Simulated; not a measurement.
**Single-point calculation of YCl3**

YCl3 (C2/m, 8 atoms in the cell), computed with DFT PBE, scalar-relativistic, plane waves, PAW, no spin polarisation.

The structure derives from an entry of the Crystallography Open Database. Figures and captions count atoms from 1; the log counts them from 0 in places.

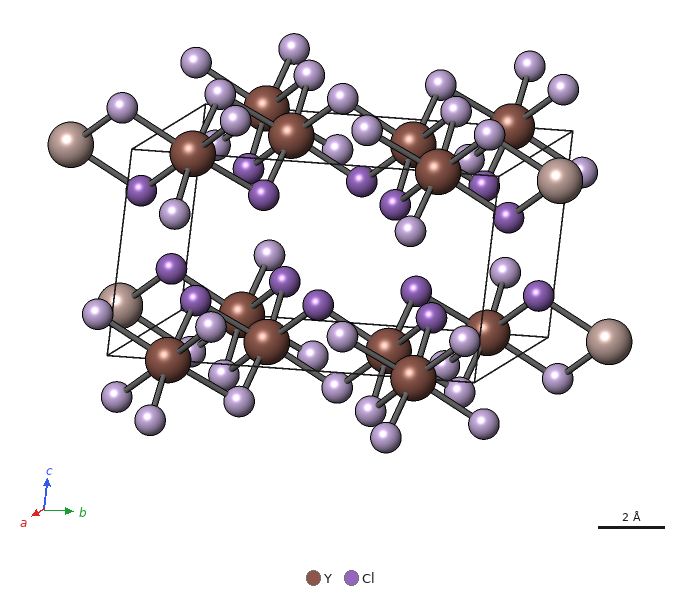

**Figure 1.** The input geometry (ball-and-stick view of the cell 2 times as large as that of the calculation, set on its symmetry axes, seen slightly off an axis; neighbours outside the cell are drawn fainter). Near neighbours in the crystal (not all of them lie inside the picture): Y has 6 Cl at 2.58 to 2.69 Å; Cl has 2 Y at 2.58 to 2.69 Å.

Summary:

- outcome: converged
- space group (tolerance 0.01 Å): C2/m (12)
- electrons treated: 64
- free energy: −14192.7185 eV
- Fermi energy: 3.406 eV
- gap on the k-point mesh: 4.65 eV
- pressure: 1.49 GPa
- largest force (length of the vector): 0.431 eV/Å
- hardware: 1 thread of Arm Neoverse V1, 24 GiB of memory available, shared host
- wall time: 1.8 min
- peak memory: 0.72 GiB

The input:
```yaml
crystal:
  lattice:
    - [3.46, -5.97, 0.0]
    - [3.46, 5.97, 0.0]
    - [-2.3078895951, 0.0, 6.0122579466]
  atoms:
    - { symbol: "Y", position: [0.834, 0.166, 0.0] }
    - { symbol: "Y", position: [0.166, 0.834, 0.0] }
    - { symbol: Cl, position: [0.211, 0.211, 0.247] }
    - { symbol: Cl, position: [0.789, 0.789, 0.753] }
    - { symbol: Cl, position: [0.05, 0.408, 0.76] }
    - { symbol: Cl, position: [0.592, 0.95, 0.24] }
    - { symbol: Cl, position: [0.95, 0.592, 0.24] }
    - { symbol: Cl, position: [0.408, 0.05, 0.76] }
basis:
  ecutwfc: 420
  fft_grid_basis: typed
kpoints:
  mp_grid: { grid: [6, 6, 6] }
hamiltonian:
  xc: pbe
  pseudopotentials: { kind: paw }
scf:
  occupations: { method: gaussian, width: 0.05 }
output:
  forces: true
  stress: true
  eigenvalues: true
  bader: true
  write_density: true
  volumetric_format: npy
  elf: true
```

Command:
```bash
dft run input.yaml --threads 1 --pin off --max-ram 3072MiB --backend cpu --events-out ev --progress --plain --runs-dir out
```

Output:
```
Engine: dft, aarch64-unknown-linux-gnu
Pseudopotentials: kind: paw
Pseudopotential: Y, paw, valence charge 11, recommended cutoff 420 eV (normal), Y.paw
Pseudopotential: Cl, paw, valence charge 7, recommended cutoff 420 eV (normal), Cl.paw
Functional definition: PBE
  parameter kappa = 0.804
  parameter beta = 0.06672455060314922
  exchange = pbe_x(kappa = kappa, mu = beta*pi^2/3)
  correlation = pbe_c(beta = beta)
Crystal: 8 atoms, lattice volume = 248.381 Å³
Basis set: ecut = 420 eV, 4883 PW (Γ), exchange–correlation on 96×96×90 points (8 copies of the dense FFT grid, shifted against one another)
Bands: 40, of which v1, the nominal top of the filled ones, is band 32 counted from 1 (31 counted from 0)
Symmetry: 4 space group operations
Space group: C2/m (ITA 12), of the structure as read, at distance tolerance 6.3e-5 Å
k-points: 68 of 216
Non-local potential: Y, projectors of the file, l = 0: 3, l = 1: 2, l = 2: 2, l = 3: 1
Non-local potential: Cl, projectors of the file, l = 0: 2, l = 1: 2, l = 2: 2
PAW form: soft (Blöchl's): semilocal exchange-correlation on the pseudo side does not see the compensation charge
PAW one-centre angular grid: Y, 590 points (default); XC on 64 Gauss nodes
PAW one-centre angular grid: Cl, 110 points (default); XC on 64 Gauss nodes
Initial density: superposition of atomic densities (neutral atoms: chi_scale 0, normalization atom), corrected by the library's trained network
Initial wavefunctions: pseudopotential atomic-orbital guess
Functional: x = pbe(κ = 0.804, μ = 0.2195149727645171), c = pbe(β = 0.06672455060314922)
SCF iter   1: F=—  HF=-14192.716933 eV  |F-HF|=—  |Δ(HF+E_count)|=         —  Δρ=6.97e-4  dr2=1.10e-3  ethr=1.77e-3  ⟨swp⟩=7.0  Hψ=10945  notcnv=0
preconditioner: auto → Resta (q_TF=auto, 2.176 Å⁻¹)  ε∞=3.7  [insulator: Δε(μ)=4.640 eV  Ē_g=9.878 eV  σ=0.050 eV  W_gap=1.00  n_scr=44 (ndim 8)  ℏωp=16.3 eV  f_vac=0.144  D(μ)=0.00/eV (n_scr^D=0)  ε∞_Penn≈3.7]
SCF iter   2: F=—  HF=-14192.718406 eV  |F-HF|=—  |Δ(HF+E_count)|=   1.47e-3  Δρ=3.92e-4  dr2=3.12e-4  ethr=1.71e-6  ⟨swp⟩=3.0  Hψ=5863  notcnv=0
SCF iter   3: F=—  HF=-14192.718658 eV  |F-HF|=—  |Δ(HF+E_count)|=   2.52e-4  Δρ=8.30e-5  dr2=1.86e-5  ethr=4.87e-7  ⟨swp⟩=2.9  Hψ=4582  notcnv=0
SCF iter   4: F=—  HF=-14192.718513 eV  |F-HF|=—  |Δ(HF+E_count)|=   1.45e-4  Δρ=2.77e-5  dr2=3.53e-6  ethr=2.90e-8  ⟨swp⟩=2.0  Hψ=3880  notcnv=0
SCF iter   5: F=—  HF=-14192.718515 eV  |F-HF|=—  |Δ(HF+E_count)|=   1.66e-6  Δρ=9.72e-6  dr2=4.37e-7  ethr=5.52e-9  ⟨swp⟩=2.0  Hψ=3738  notcnv=0
SCF iter   6: F=-14192.718516 eV  HF=-14192.718516 eV  |F-HF|=2.94e-8  |Δ(HF+E_count)|=   4.67e-7  Δρ=2.68e-6  dr2=3.92e-8  ethr=1.56e-10  ⟨swp⟩=9.2  Hψ=11236  notcnv=0
SCF 1 converged in 6 iterations: F = -14192.718516 eV  dr2 = 3.92e-8
  greatest PAW one-centre occupation: 0.993 electrons in one spin orbital (limit 2), on the Y atom at site 1 (counted from 0), in its partial waves of l = 0
```

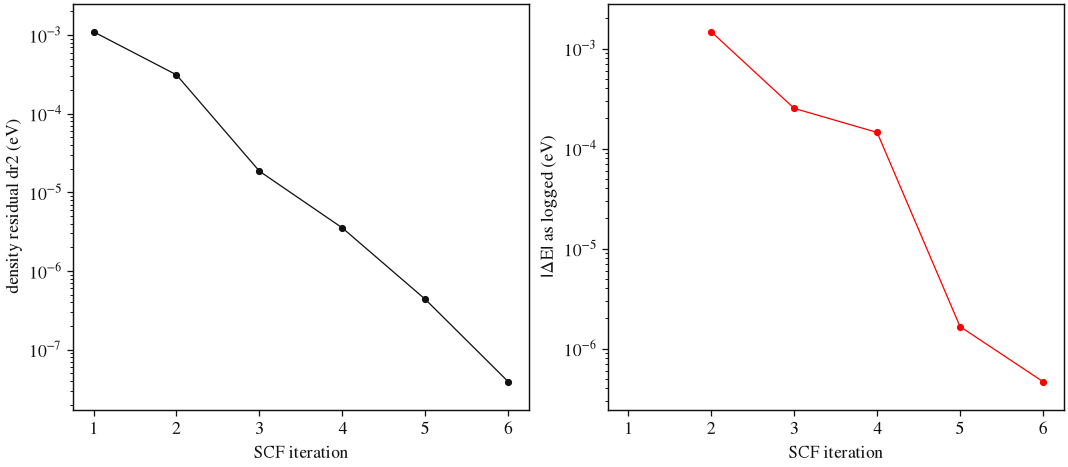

**Figure 2.** Convergence of the self-consistent field: density residual dr2 and size of the energy change against the SCF iteration. The residual falls at every step.

```
SCF converged after 6 iterations
Free energy (F): -14192.718516 eV
Harris-Foulkes:  -14192.718516 eV  (|F-HF|=2.94e-8)
Internal energy: -14192.718516 eV  (E = F + TS)
E sigma→0 (E₀):  -14192.718516 eV
Fermi energy:    3.405611 eV
--- Per-component energies (eV) ---
  E_band       = -534.864250
  E_kinetic    = 1577.382522
  E_local      = -3785.228362  (includes V_loc(G=0)·N_el)
  E_nonlocal   = 269.633785
  E_hartree    = 1311.810710
  E_xc         = -991.824886
  E_vxc        = -1133.125777  (∫ρ·V_xc dr)
  E_paw        = -9606.161248  (= ΣΔE_a)
  E_vpaw       = -87.146579  (= ΣTr[D̂ρ^β])
  E_aug_tail   = 0.000546  (compensation charges beyond the density's cutoff)
  E_ewald      = -2968.331584
  E_smearing   = -0.000000  (= −TS)
  E_closure    = -0.000000  (closes the sum)
  Σ components = -14192.718516   (vs F -14192.718516, Δ=0.00e0)
--- Forces (eV/Å), atoms counted from 1 ---
  atom   1  Y      0.00000000     0.17716537     0.00000000
  atom   2  Y     -0.00000000    -0.17716537     0.00000000
  atom   3  Cl     0.10473658     0.00000000     0.13349750
  atom   4  Cl    -0.10473658    -0.00000000    -0.13349750
  atom   5  Cl     0.38758619     0.12169345    -0.14476029
  atom   6  Cl    -0.38758619     0.12169345     0.14476029
  atom   7  Cl    -0.38758619    -0.12169345     0.14476029
  atom   8  Cl     0.38758619    -0.12169345    -0.14476029
  max |Σ_I F_I| component: 5.55e-17 eV/Å
--- Stress (GPa, compression-positive) ---
        2.141497       0.000000      -1.155838
        0.000000       0.578011       0.000000
       -1.155838       0.000000       1.739903
  P = ⅓ Tr σ = 1.4865 GPa (14.865 kbar)
--- Band table (eV; the first three rows and the last of 68) ---
  k-point 0: bands = ["-39.4528", "-39.4419", "-19.5933", "-19.5774", "-19.5524", "-19.4692", "-19.4485", "-19.4293", "-12.0736", "-11.6417", "-11.5969", "-11.5094", "-11.4703", "-11.3840", "-1.3701", "-1.2663", "-0.8244", "-0.6922", "-0.6482", "-0.6182", "-0.5551", "-0.4855", "-0.2037", "0.0418", "0.0684", "0.0866", "0.6461", "0.7146", "0.7806", "0.8151", "0.8244", "1.0786", "6.3666", "6.4092", "6.4891", "6.5294", "6.6411", "6.6787", "7.3837", "8.4261"]
  k-point 1: bands = ["-39.4528", "-39.4419", "-19.5934", "-19.5774", "-19.5528", "-19.4692", "-19.4485", "-19.4293", "-12.0473", "-11.6367", "-11.5958", "-11.5106", "-11.4749", "-11.4143", "-1.2866", "-1.2603", "-0.8138", "-0.6843", "-0.6301", "-0.5857", "-0.5672", "-0.4627", "-0.3463", "-0.0601", "0.1605", "0.2667", "0.5520", "0.7422", "0.7760", "0.7937", "0.8188", "0.9035", "6.3621", "6.4048", "6.4734", "6.5108", "6.6155", "6.6775", "7.6340", "8.4075"]
  k-point 2: bands = ["-39.4528", "-39.4419", "-19.5935", "-19.5773", "-19.5536", "-19.4692", "-19.4485", "-19.4293", "-11.9856", "-11.6259", "-11.5936", "-11.5140", "-11.4848", "-11.4833", "-1.3057", "-0.9759", "-0.7900", "-0.6773", "-0.6613", "-0.6255", "-0.5795", "-0.4932", "-0.2549", "-0.0624", "0.2227", "0.2633", "0.4540", "0.6486", "0.6826", "0.7202", "0.7454", "0.8654", "6.2845", "6.4005", "6.4605", "6.4986", "6.6195", "6.6543", "8.2332", "8.3920"]
  k-point 67: bands = ["-39.4489", "-39.4458", "-19.6059", "-19.5463", "-19.5303", "-19.5003", "-19.4623", "-19.4283", "-11.7875", "-11.7256", "-11.6595", "-11.5672", "-11.5288", "-11.4201", "-1.2091", "-1.0839", "-0.9997", "-0.8430", "-0.6793", "-0.6376", "-0.3209", "-0.2322", "-0.1760", "-0.0064", "0.1294", "0.2982", "0.4820", "0.4902", "0.6195", "0.7137", "0.7674", "0.8758", "5.9545", "6.0077", "6.3024", "6.5753", "6.8758", "7.0798", "7.8863", "8.1509"]
--- Bader charges: 8 sites ---
  site symbol  charge [e]  shift [e]
     0      Y      2.1070     0.0001
     1      Y      2.1070     0.0001
     2     Cl     -0.6964     0.0001
     3     Cl     -0.6964     0.0001
     4     Cl     -0.7053     0.0000
     5     Cl     -0.7053     0.0000
     6     Cl     -0.7053     0.0000
     7     Cl     -0.7053     0.0000
  estimated error of the sums over rays = 3.7e-4 e
```

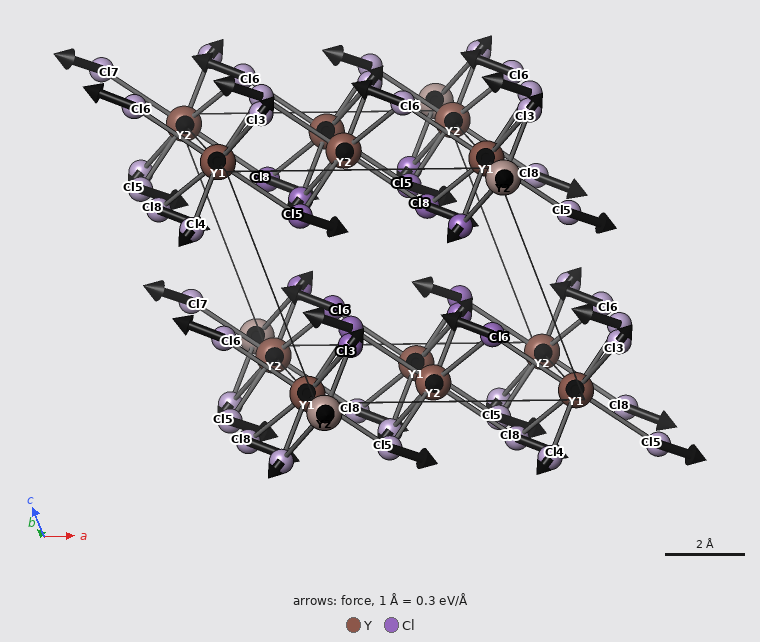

**Figure 3.** Forces on the atoms as black arrows (ball-and-stick view of the cell 2 times as large as that of the calculation, set on its symmetry axes, seen at an oblique angle; neighbours outside the cell are drawn fainter; atoms are numbered from 1 in the order of the input). The largest act on Cl5, Cl6, Cl7, Cl8 (0.43 eV/Å); Y1, Y2 (0.18 eV/Å); Cl3, Cl4 (0.17 eV/Å). The geometry is not a stationary point of this energy.

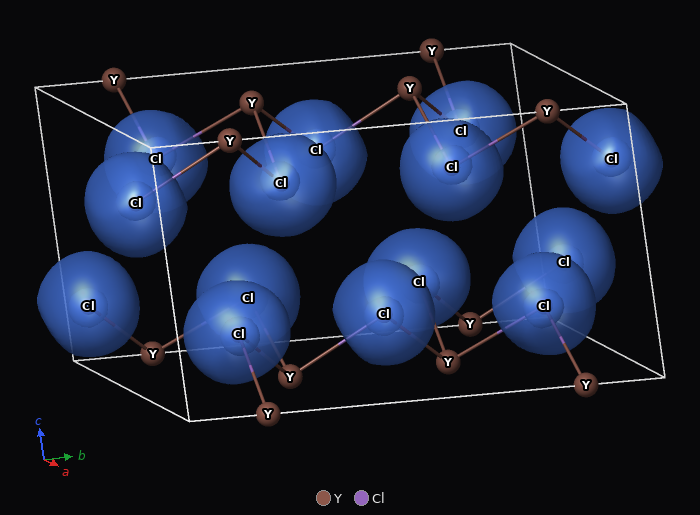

**Figure 4.** Isosurface of the electron localisation function at 0.75 (blue), seen slightly off an axis. Core shells and regions of very low density are left out. Sticks mark near contacts. The outline is the cell set on symmetry axes. Along the contacts the grid gives the following. Y–Cl (2.58 Å): the ELF is about 0.25 at the midpoint. Y–Cl (2.63 Å): the ELF is about 0.25 at the midpoint. In a PAW calculation such maps are meaningful between the atoms, not at the nuclei.

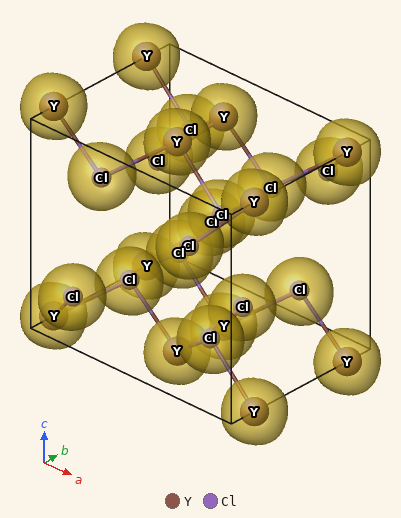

**Figure 5.** Isosurface of the valence electron density at 0.5 e/Å³ (yellow), seen slightly off an axis. Sticks mark near contacts. The outline is the cell set on symmetry axes. At this value the density breaks into separate islands; it holds about 70 % of the electrons treated as valence (semicore included). It is pinched off along the Y–Cl (2.58 Å), Y–Cl (2.63 Å) and Y–Cl (2.69 Å) contacts. On the grid the lowest density along these lines, outside the cores, is 0.36 e/Å³ (Y–Cl, 2.58 Å), 0.33 e/Å³ (Y–Cl, 2.63 Å) and 0.29 e/Å³ (Y–Cl, 2.69 Å).
